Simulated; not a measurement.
## G0W0 on several functionals: NaFeN (P6_3mc)

Aim: G0W0 for NaFeN (P6_3mc) on several starting functionals, at one mesh, band count and screening cutoff.

Main program and level: unnamed code; G0W0 on several functionals, plane waves, PAW.

In doubt: one-shot GW on d or f shells is unsure, so the values of those runs are not to be relied on.

## Step 1: The structure

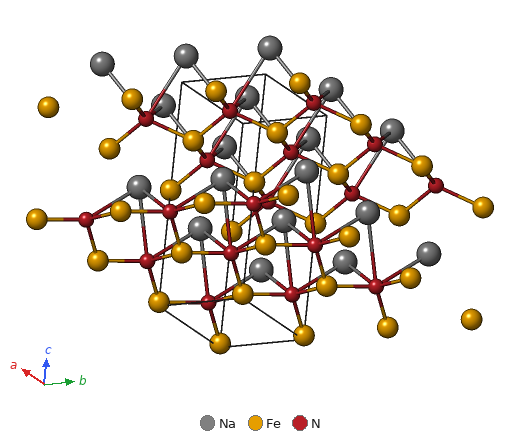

The cell as given, from a free direction (sodium grey, iron orange, nitrogen red). 3×3×1 cells are drawn. Bonds to atoms that aren't drawn are left out. Some periodic images of atoms are drawn too.

Coordinates:

```cif
data_structure
_symmetry_space_group_name_H-M 'P 1'
_symmetry_Int_Tables_number 1
_cell_length_a 2.9792
_cell_length_b 2.9792
_cell_length_c 9.6776
_cell_angle_alpha 90.000
_cell_angle_beta 90.000
_cell_angle_gamma 120.000
_cell_volume 74.39
loop_
_atom_site_label
_atom_site_type_symbol
_atom_site_fract_x
_atom_site_fract_y
_atom_site_fract_z
_atom_site_occupancy
Na1 Na 0.66667 0.33333 0.76069 1
Na2 Na 0.33333 0.66667 0.26069 1
Fe3 Fe 0.00000 0.00000 0.51817 1
Fe4 Fe 0.00000 0.00000 0.01817 1
N5 N 0.33333 0.66667 0.56578 1
N6 N 0.66667 0.33333 0.06578 1
```

The cell and positions are those that the Materials Project relaxed with its own functionals (PBE, PBE+U or r2SCAN), kept fixed.

## Step 2: G0W0 on LDA

Now the one-shot GW correction: screening in the RPA, then the self-energy of the levels asked for. This step takes PAW set soft_1 files.

This step: G0W0 on LDA, plane waves, PAW; PAW set soft_1.

input.yaml

```yaml
crystal:
  lattice:
    - [2.9791986867, 0.0, 0.0]
    - [-1.4895993434, 2.5800617456, 0.0]
    - [0.0, 0.0, 9.67759076]
  atoms:
    - { symbol: Na, position: [0.66666667, 0.33333333, 0.76069016] }
    - { symbol: Na, position: [0.33333333, 0.66666667, 0.26069016] }
    - { symbol: Fe, position: [0.0, 0.0, 0.51816637] }
    - { symbol: Fe, position: [0.0, 0.0, 0.01816637] }
    - { symbol: "N", position: [0.33333333, 0.66666667, 0.56578347] }
    - { symbol: "N", position: [0.66666667, 0.33333333, 0.06578347] }
kpoints:
  mp_grid: { grid: [6, 6, 2] }
hamiltonian:
  xc: lda
  pseudopotentials: { kind: paw, paw: { folder: soft_1 }, xc_functional: pbe }
scf:
  occupations: { method: fixed }
gw:
  n_empty_bands: 168
  ecut_chi: 100
  qp_bands: [v2, c2]
  qp_kpoints: band_edges
  screening: { model: contour_deformation }
```

Run with:

```
> dft run input.yaml --threads 2 --pin off --max-ram 92160MiB --backend cuda --events-out ev --progress --plain --runs-dir out --devices 1 --max-vram 13GiB
```

Numbers of over 12 decimals in the logs are rounded to 6 here.

The program printed:

```text
GPUs: using 1 of 1 available (devices: 1).
Engine: dft, x86_64-unknown-linux-gnu
Pseudopotentials: kind: paw
Pseudopotential: Na, paw, valence charge 9, recommended cutoff 420 eV (normal), soft_1/Na.paw
Pseudopotential: Fe, paw, valence charge 16, recommended cutoff 420 eV (normal), soft_1/Fe.paw
Pseudopotential: N, paw, valence charge 5, recommended cutoff 420 eV (normal), soft_1/N.paw
Functional definition: SPW92
  exchange = slater_x
  correlation = pw_c
device memory: the entry about to start is reckoned to put 1.0 GiB on a device that reports 53.8 GiB free (of which the cap on the GPU budget leaves the run 13.0 GiB)
GPU FFT provider: cuFFT
GPU libraries: cuBLAS 13.8.2, cuFFT 12.4.0, cuSOLVER 12.3.4
Crystal: 6 atoms, lattice volume = 74.387 Å³
Basis set: ecut = 420 eV, 1401 PW (Γ)
Bands: 36, of which v1, the nominal top of the filled ones, is band 30 counted from 1 (29 counted from 0)
Symmetry: 12 space group operations
Space group: P63mc (ITA 186), of the structure as read, at distance tolerance 4.2e-5 Å
k-points: 14 of 72
Non-local potential: Na, projectors of the file, l = 0: 3, l = 1: 2, l = 2: 1
Non-local potential: Fe, projectors of the file, l = 0: 3, l = 1: 2, l = 2: 3, l = 3: 1
Non-local potential: N, projectors of the file, l = 0: 2, l = 1: 2, l = 2: 1
PAW form: soft (Blöchl's): semilocal exchange-correlation on the pseudo side does not see the compensation charge
PAW frozen core: Na, regenerated for the run's functional, and the local potential with it (the file was generated under x = pbe(κ = 0.804, μ = 0.219515), c = pbe(β = 0.066725))
PAW frozen core: Fe, regenerated for the run's functional, and the local potential with it (the file was generated under x = pbe(κ = 0.804, μ = 0.219515), c = pbe(β = 0.066725))
PAW frozen core: N, regenerated for the run's functional, and the local potential with it (the file was generated under x = pbe(κ = 0.804, μ = 0.219515), c = pbe(β = 0.066725))
PAW one-centre angular grid: Na, 110 points (default); XC on 64 Gauss nodes
PAW one-centre angular grid: Fe, 590 points (default); XC on 64 Gauss nodes
PAW one-centre angular grid: N, 110 points (default); XC on 64 Gauss nodes
Initial density: superposition of atomic densities (chi_scale 0.1, normalization cell, long waves kept (reshape's long-wave potential 0.09 eV rms))
Initial wavefunctions: pseudopotential atomic-orbital guess
GPU buffer pool allocated for 28800 grid points (all kernels)
GPU transforms: local potential and band sums: pruned to the plane-wave sphere, on 20×20×72
Functional: x = slater, c = lda
SCF iter   1: F=—  HF=-12523.272401 eV  |F-HF|=—  |Δ(HF+E_count)|=         —  Δρ=7.81e-2  dr2=2.88e0  ethr=3.10e-3  ⟨swp⟩=4.0  Hψ=1467  notcnv=0  defer=27
preconditioner: auto → Resta (q_TF=auto, 2.632 Å⁻¹)  ε∞=5.2  [insulator: Δε(μ)=0.308 eV  Ē_g=13.287 eV  n_scr=26 (ndim 8)  ℏωp=27.2 eV  f_vac=0.000  ε∞_Penn≈5.2]
SCF iter   2: F=—  HF=-12522.836314 eV  |F-HF|=—  |Δ(HF+E_count)|=   4.36e-1  Δρ=7.54e-2  dr2=3.30e0  ethr=3.10e-3  ⟨swp⟩=2.6  Hψ=964  notcnv=0  defer=39
SCF iter   3: F=—  HF=-12522.509207 eV  |F-HF|=—  |Δ(HF+E_count)|=   3.27e-1  Δρ=3.71e-2  dr2=8.74e-1  ethr=3.10e-3  ⟨swp⟩=2.8  Hψ=905  notcnv=0  defer=35
SCF iter   4: F=—  HF=-12522.361525 eV  |F-HF|=—  |Δ(HF+E_count)|=   1.48e-1  Δρ=1.45e-2  dr2=1.34e-1  ethr=1.46e-3  ⟨swp⟩=2.0  Hψ=613  notcnv=0  defer=51
SCF iter   5: F=—  HF=-12522.330845 eV  |F-HF|=—  |Δ(HF+E_count)|=   3.07e-2  Δρ=4.28e-3  dr2=1.35e-2  ethr=2.23e-4  ⟨swp⟩=2.1  Hψ=658  notcnv=0  defer=56
SCF iter   6: F=—  HF=-12522.328165 eV  |F-HF|=—  |Δ(HF+E_count)|=   2.68e-3  Δρ=7.95e-4  dr2=4.67e-4  ethr=2.25e-5  ⟨swp⟩=2.1  Hψ=639  notcnv=0  defer=56
SCF iter   7: F=—  HF=-12522.328157 eV  |F-HF|=—  |Δ(HF+E_count)|=   8.28e-6  Δρ=1.67e-4  dr2=1.67e-5  ethr=7.79e-7  ⟨swp⟩=2.6  Hψ=758  notcnv=0  defer=47
SCF iter   8: F=—  HF=-12522.328160 eV  |F-HF|=—  |Δ(HF+E_count)|=   2.78e-6  Δρ=4.52e-5  dr2=1.56e-6  ethr=2.78e-8  ⟨swp⟩=2.0  Hψ=631  notcnv=0  defer=26
SCF iter   9: F=-12522.328160 eV  HF=-12522.328160 eV  |F-HF|=4.60e-8  |Δ(HF+E_count)|=   2.78e-8  Δρ=1.07e-5  dr2=8.36e-8  ethr=1.67e-10  ⟨swp⟩=7.4  Hψ=1826  notcnv=0
SCF 1 converged in 9 iterations: F = -12522.328160 eV  dr2 = 8.36e-8
  greatest PAW one-centre occupation: 1.001 electrons in one spin orbital (limit 2), on the Fe atom at site 3 (counted from 0), in its partial waves of l = 1
device memory: the entry about to start is reckoned to put 1.4 GiB on a device that reports 53.8 GiB free (of which the cap on the GPU budget leaves the run 13.0 GiB)
NSCF: frozen V_eff on 14 k-points
the band table was solved once the SCF had ended and its energy, with any forces and stress, was formed, with the checks that follow a solve (2120 applications of the Hamiltonian). They found nothing against the state; the energy, forces and stress were not computed again (output.eigenvalues in the input reference)
device memory: the entry about to start is reckoned to put 2.9 GiB on a device that reports 53.8 GiB free (of which the cap on the GPU budget leaves the run 13.0 GiB)
NSCF: frozen V_eff on 14 k-points
G₀W₀ screening: q 1/14
[... further progress lines ...]
SCF converged after 9 iterations
Free energy (F): -12522.328160 eV
Harris-Foulkes:  -12522.328160 eV  (|F-HF|=4.60e-8)
[...]
E_xc         = -410.264610
  E_vxc        = -528.344309  (∫ρ·V_xc dr)
  E_paw        = -3427.669824  (= ΣΔE_a)
  E_vpaw       = -888.893346  (= ΣTr[D̂ρ^β])
  E_aug_tail   = -0.000265  (compensation charges beyond the density's cutoff)
  E_ewald      = -5495.490010
  E_core_change = 1.244941  (= ΣΔE_core)
  E_smearing   = -0.000000  (= −TS)
  E_closure    = 0.000000  (closes the sum)
  Σ components = -12522.328160   (vs F -12522.328160, Δ=0.00e0)
--- Band table (eV; the first three rows and the last of 14) ---
  k-point 0: bands = [... 26 lower, 8.9257, 8.9257, 8.9302, 8.9302, 11.3828, 12.0847, 13.6510, 13.6510, ... 2 higher]
  k-point 1: bands = [... 26 lower, 8.9280, 8.9280, 8.9280, 8.9280, 11.6367, 11.6367, 13.6604, 13.6604, ... 2 higher]
  k-point 2: bands = [... 26 lower, 8.8630, 8.8661, 8.9069, 9.1830, 11.5192, 11.9683, 12.5154, 12.7890, ... 2 higher]
  k-point 13: bands = [... 26 lower, 8.6796, 8.6796, 9.2251, 9.2251, 9.8382, 9.8382, 10.9041, 10.9041, ... 2 higher]
--- G₀W₀: contour deformation, 8 samples at zero and on the imaginary axis and 1 off it, 72 q-points, 168 empty bands' worth ---
  eigenvalues of the whole cell's RPA ε∞ on this k-mesh (on a slab, of 1 + 4πα/V) = 6.2257, 37.5435, 37.5435; static W/v taken at q = 0 is 0.022518
  bands read: the sum over 198 bands ends inside a degenerate multiplet in 2 slots, whose members it reads at an even weight; the widest, k=1: bands 197 to 200 (counted from 1) at 2/4 each
  gw.qp_kpoints: band_edges: 14 of 14 stored k-points solved, in 1 pass; an edge of the gap read off the rows below is read off those points alone
  `?` marks the rows in doubt; gw_qp.tsv's column doubts and the gw_qp event give each row's grounds
    ik  band        ε_KS         Σx   Σc(E_QP)       V_xc       Z   E_QP_lin       E_QP  E_QP is
     0    29      8.9302   -34.3622     4.7738   -30.5633  0.5749     9.8544     9.9052  root ?
     0    30      8.9302   -34.3622     4.7738   -30.5633  0.5749     9.8544     9.9052  root ?
     0    31     11.3828   -21.8614    -2.9568   -25.7300  0.6496    12.3031    12.2947  root
     0    32     12.0847   -13.1341    -4.1585   -17.9456  0.6617    12.6973    12.7376  root ?
     1    29      8.9280   -34.3495     4.7729   -30.5509  0.5746     9.8510     9.9023  root ?
     1    30      8.9280   -34.3495     4.7729   -30.5509  0.5746     9.8510     9.9023  root ?
     1    31     11.6367   -18.5756    -3.4498   -22.8333  0.6566    12.4405    12.4446  root
     1    32     11.6367   -18.5756    -3.4498   -22.8333  0.6566    12.4405    12.4446  root
     2    29      8.9069   -31.0042     4.0302   -27.8449  0.5861     9.7330     9.7778  root ?
     2    30      9.1830   -30.7286     3.6408   -27.9399  0.6041    10.0036    10.0352  root
     2    31     11.5192   -20.6695    -3.1055   -24.6365  0.6524    12.3824    12.3808  root
     2    32     11.9683   -15.8443    -4.3077   -20.8901  0.6599    12.6895    12.7064  root
     3    29      9.0740   -30.9592     3.8246   -27.9989  0.5981     9.9028     9.9385  root ?
     3    30      9.0740   -30.9592     3.8246   -27.9989  0.5981     9.9028     9.9385  root ?
     3    31     11.7387   -18.0564    -3.6482   -22.4924  0.6551    12.5156    12.5265  root
     3    32     11.7387   -18.0564    -3.6482   -22.4924  0.6551    12.5156    12.5265  root
     4    29      8.9724   -25.7481     2.4507   -23.9961  0.6245     9.6466     9.6712  root
     4    30      9.2744   -26.6924     1.8920   -25.5881  0.6356    10.0418    10.0621  root
     4    31     10.7205   -22.5990    -3.0880   -26.6152  0.6308    11.6405    11.6488  root
     4    32     10.9515   -23.7729    -3.0365   -27.7606  0.6188    11.8802    11.9027  root
     5    29      9.1583   -26.6768     2.1796   -25.2649  0.6307     9.9035     9.9260  root
     5    30      9.1583   -26.6768     2.1796   -25.2649  0.6307     9.9035     9.9260  root
     5    31     10.8366   -23.3410    -3.0429   -27.3294  0.6246    11.7668    11.7821  root
     5    32     10.8366   -23.3410    -3.0429   -27.3294  0.6246    11.7668    11.7821  root
     6    29      8.9726   -34.4320     4.4559   -30.9629  0.5852     9.9157     9.9595  root ?
     6    30      8.9733   -34.4253     4.4459   -30.9656  0.5853     9.9156     9.9594  root ?
     6    31     10.3891   -21.9960    -2.1378   -24.9806  0.6398    11.2218    11.2359  root
     6    32     10.5056   -23.1904    -2.0247   -26.1039  0.6253    11.3718    11.3944  root
     7    29      8.9729   -34.4285     4.4508   -30.9642  0.5852     9.9156     9.9594  root ?
     7    30      8.9729   -34.4285     4.4508   -30.9642  0.5852     9.9156     9.9594  root ?
     7    31     10.4436   -22.5628    -2.0639   -25.4931  0.6326    11.2922    11.3099  root
     7    32     10.4436   -22.5628    -2.0639   -25.4931  0.6326    11.2922    11.3099  root
     8    29      9.1393   -27.5003     2.9493   -25.2939  0.6188     9.8565     9.8823  root
     8    30      9.5587   -27.3671     2.2318   -25.9003  0.6352    10.3072    10.3238  root
     8    31     10.9879   -21.9487    -3.7711   -26.6669  0.6264    11.9091    11.9350  root
     8    32     11.0625   -22.3683    -3.8695   -27.2020  0.6289    12.0102    12.0267  root
[...]
10    29      8.8655   -32.7949     4.1007   -29.6408  0.5847     9.7641     9.8121  root ?
    10    30      8.8788   -32.5783     4.1237   -29.3894  0.5865     9.7677     9.8136  root ?
[...]
11    29      8.8710   -32.6546     4.0893   -29.5057  0.5856     9.7645     9.8113  root ?
    11    30      8.8710   -32.6546     4.0893   -29.5057  0.5856     9.7645     9.8113  root ?
[...]
12    29      9.2263   -29.9697     3.5222   -27.2515  0.6119    10.0033    10.0303  root
    12    30      9.2263   -29.9697     3.5222   -27.2515  0.6119    10.0033    10.0303  root
    12    31      9.8385   -24.9128    -3.6286   -29.6942  0.6211    11.0053    10.9913  root
    12    32      9.8385   -24.9128    -3.6286   -29.6942  0.6211    11.0053    10.9913  root
    13    29      9.2251   -29.9234     3.5112   -27.2150  0.6120    10.0008    10.0279  root
    13    30      9.2251   -29.9234     3.5112   -27.2150  0.6120    10.0008    10.0279  root
    13    31      9.8382   -24.9398    -3.6179   -29.7107  0.6210    11.0051    10.9912  root
    13    32      9.8382   -24.9398    -3.6179   -29.7107  0.6210    11.0051    10.9912  root
[key lines of the parts left out:]
Fermi energy:    9.558724 eV
```

The job ended after 28 s (1 × NVIDIA H100 80GB HBM3 (shared by 6 runs) with 2 threads of AMD EPYC 7R13 (Zen 3), shared host; peak memory 1.2 GiB; 36 s of CPU time).

This step gave:

| Property | Result |
| --- | --- |
| bands summed | 198 |
| RPA ε∞ on this mesh (eigenvalues) | 6.226, 37.54, 37.54 |
| plane waves in the screening matrix | 177 |
| q-points in the mesh | 72 |
| G0W0 gap on the mesh | 0.6675 eV |
| k of the valence top | 0.1667, 0.1667, 0 |
| k of the conduction bottom | 0.3333, 0.3333, -0.5 |
| starting gap on the mesh | 0.2794 eV |
| Z at the valence top | 0.6352 |
| Z at the conduction bottom | 0.6210 |
| least direct G0W0 gap on the computed points | 0.9610 eV |

The gap on the mesh goes from 0.28 eV to 0.67 eV, a correction of +0.39 eV. Between the two edge states, bare exchange in place of the xc potential would open the gap by 6.24 eV, and correlation takes back 5.85 eV.

## Step 3: G0W0 on PBEsol

The same correction from a different start measures what one shot leaves open.

This step: G0W0 on PBEsol, plane waves, PAW; PAW set soft_1.

input.yaml: that of step 2 with these lines changed.

```diff
@@ -15,3 +15,3 @@
 hamiltonian:
-  xc: lda
+  xc: pbesol
   pseudopotentials: { kind: paw, paw: { folder: soft_1 }, xc_functional: pbe }
```

The program printed:

```text
GPUs: using 1 of 1 available (devices: 1).
[...]
GPU FFT provider: cuFFT
GPU libraries: cuBLAS 13.8.2, cuFFT 12.4.0, cuSOLVER 12.3.4
Crystal: 6 atoms, lattice volume = 74.387 Å³
Basis set: ecut = 420 eV, 1401 PW (Γ)
Bands: 36, of which v1, the nominal top of the filled ones, is band 30 counted from 1 (29 counted from 0)
Symmetry: 12 space group operations
[...]
k-points: 14 of 72
[...]
GPU buffer pool allocated for 28800 grid points (all kernels)
[...]
SCF iter   1: F=—  HF=-12608.257213 eV  |F-HF|=—  |Δ(HF+E_count)|=         —  Δρ=7.88e-2  dr2=2.82e0  ethr=3.10e-3  ⟨swp⟩=4.0  Hψ=1468  notcnv=0  defer=26
[...]
SCF iter  10: F=-12607.409054 eV  HF=-12607.409054 eV  |F-HF|=7.65e-9  |Δ(HF+E_count)|=   1.38e-8  Δρ=3.58e-6  dr2=9.12e-9  ethr=1.67e-10  ⟨swp⟩=7.5  Hψ=1451  notcnv=0
SCF 1 converged in 10 iterations: F = -12607.409054 eV  dr2 = 9.12e-9
[...]
NSCF: frozen V_eff on 14 k-points
[...]
G₀W₀ screening: q 1/14
[... further progress lines ...]
SCF converged after 10 iterations
Free energy (F): -12607.409054 eV
[...]
Internal energy: -12607.409054 eV  (E = F + TS)
E sigma→0 (E₀):  -12607.409054 eV
Fermi energy:    9.782780 eV
[...]
--- Band table (eV; the first three rows and the last of 14) ---
  k-point 0: bands = [... 26 lower, 9.1560, 9.1560, 9.1605, 9.1605, 11.6291, 12.3461, 13.9188, 13.9188, ... 2 higher]
  k-point 1: bands = [... 26 lower, 9.1583, 9.1583, 9.1583, 9.1583, 11.8851, 11.8851, 13.9282, 13.9282, ... 2 higher]
[...]
1    30      9.1583   -34.3629     4.8865   -30.2790  0.5751     9.9225     9.9609  root ?
     1    31     11.8851   -18.6115    -3.4109   -22.6101  0.6592    12.5215    12.4728  root
     1    32     11.8851   -18.6115    -3.4109   -22.6101  0.6592    12.5215    12.4728  root
     2    29      9.1388   -31.0545     4.1438   -27.6112  0.5891     9.8098     9.8393  root ?
     2    30      9.4080   -30.7960     3.7595   -27.7226  0.6062    10.0735    10.0942  root
     2    31     11.7659   -20.6768    -2.9935   -24.3876  0.6539    12.4599    12.4832  root
     2    32     12.2204   -15.8191    -4.2669   -20.6060  0.6613    12.7665    12.7404  root
     3    29      9.3019   -31.0134     3.9397   -27.7698  0.6002     9.9743     9.9980  root
[...]
6    29      9.1978   -34.4726     4.5879   -30.7009  0.5878     9.9842    10.0140  root ?
     6    30      9.1984   -34.4659     4.5779   -30.7034  0.5879     9.9842    10.0139  root ?
[...]
7    29      9.1981   -34.4691     4.5828   -30.7021  0.5878     9.9842    10.0140  root ?
     7    30      9.1981   -34.4691     4.5828   -30.7021  0.5878     9.9842    10.0140  root ?
[...]
10    29      9.0921   -32.8368     4.2331   -29.3792  0.5871     9.8348     9.8676  root ?
    10    30      9.1058   -32.5939     4.2484   -29.1083  0.5888     9.8374     9.8686  root ?
[...]
11    29      9.0978   -32.6783     4.2169   -29.2299  0.5879     9.8345     9.8664  root ?
    11    30      9.0978   -32.6783     4.2169   -29.2299  0.5879     9.8345     9.8664  root ?
[...]
13    29      9.4454   -29.9298     3.6349   -26.9294  0.6146    10.0628    10.0799  root
    13    30      9.4454   -29.9298     3.6349   -26.9294  0.6146    10.0628    10.0799  root
    13    31     10.0963   -24.8732    -3.5568   -29.4142  0.6230    11.0891    11.0804  root
    13    32     10.0963   -24.8732    -3.5568   -29.4142  0.6230    11.0891    11.0804  root
```

The job ended after 31 s (1 × NVIDIA H100 80GB HBM3 (shared by 6 runs) with 2 threads; peak memory 1.2 GiB).

Numbers from this step:

```yaml
bands_summed: 198
rpa_eps_infinity_on_this_mesh_eigenvalues: 6.084, 35.29, 35.29
plane_waves_in_the_screening_matrix: 177
q_points_in_the_mesh: 72
g0w0_gap_on_the_mesh: 0.7025 eV
k_of_the_valence_top: 0.1667, 0.1667, 0
k_of_the_conduction_bottom: 0.3333, 0.3333, -0.5
starting_gap_on_the_mesh: 0.3135 eV
z_at_the_valence_top: 0.6371
z_at_the_conduction_bottom: 0.6230
least_direct_g0w0_gap_on_the_computed_points: 0.9983 eV
```

Against the run with 6×6×2 mesh, 168 empty bands, screening to 100 eV, PAW set soft_1 files on LDA, the gap moves by +0.03 eV, while the start moved by +0.03 eV.

## Step 4: G0W0 on PBE

This step: G0W0 on PBE, plane waves, PAW; PAW set soft_1.

input.yaml: that of step 3 with these lines changed.

```diff
@@ -15,4 +15,4 @@
 hamiltonian:
-  xc: pbesol
-  pseudopotentials: { kind: paw, paw: { folder: soft_1 }, xc_functional: pbe }
+  xc: pbe
+  pseudopotentials: { kind: paw, paw: { folder: soft_1 } }
 scf:
```

The program printed:

```text
GPUs: using 1 of 1 available (devices: 1).
[...]
GPU FFT provider: cuFFT
GPU libraries: cuBLAS 13.8.2, cuFFT 12.4.0, cuSOLVER 12.3.4
Crystal: 6 atoms, lattice volume = 74.387 Å³
Basis set: ecut = 420 eV, 1401 PW (Γ)
Bands: 36, of which v1, the nominal top of the filled ones, is band 30 counted from 1 (29 counted from 0)
Symmetry: 12 space group operations
[...]
k-points: 14 of 72
[...]
11    30      9.2328   -32.7092     4.2743   -29.1821  0.5882     9.9502     9.9801  root ?
[...]
13    29      9.5778   -29.9869     3.6972   -26.9029  0.6151    10.1757    10.1909  root
    13    30      9.5778   -29.9869     3.6972   -26.9029  0.6151    10.1757    10.1909  root
    13    31     10.2607   -24.8420    -3.5667   -29.3675  0.6233    11.2307    11.2195  root
    13    32     10.2607   -24.8420    -3.5667   -29.3675  0.6233    11.2307    11.2195  root
[key lines of the parts left out:]
SCF converged after 10 iterations
Free energy (F): -12702.303056 eV
Fermi energy:    9.924069 eV
```

It took 17 s on 1 × NVIDIA H100 80GB HBM3 (shared by 6 runs) with 2 threads; peak memory 1.2 GiB; 21 s of CPU time.

Numbers from this step:

| Item | Value |
| --- | --- |
| bands summed | 198 |
| RPA ε∞ on this mesh (eigenvalues) | 6.041, 33.75, 33.75 |
| plane waves in the screening matrix | 177 |
| G0W0 gap on the mesh | 0.7212 eV |
| k of the valence top | 0.1667, 0.1667, 0 |
| k of the conduction bottom | 0.3333, 0.3333, -0.5 |
| starting gap on the mesh | 0.3366 eV |
| least direct G0W0 gap on the computed points | 1.026 eV |

Against the run with 6×6×2 mesh, 168 empty bands, screening to 100 eV, PAW set soft_1 files on PBEsol, the gap moves by +0.019 eV, while the start moved by +0.02 eV.

[end of part 1 of 2]

[Paths, hosts, dates, memory and timing lines, banners, echoed tables and standing remarks are left out of the program output.]

[Logs are printed without paths, hosts, clocks, repeated set-up lines and the standing remarks that a program may print on its own settings, such as how far it seeks lower states.]

[Runs of the session that timed out or met a known fault of the program may be left out.]

[Cells called generated may have been cut or substituted from an entry of the Crystallography Open Database or the Materials Project.]

[Hosts, paths, dates, database ids (printed as entryN), source tags and the programs' standing remarks are cut or masked in the printed files.]
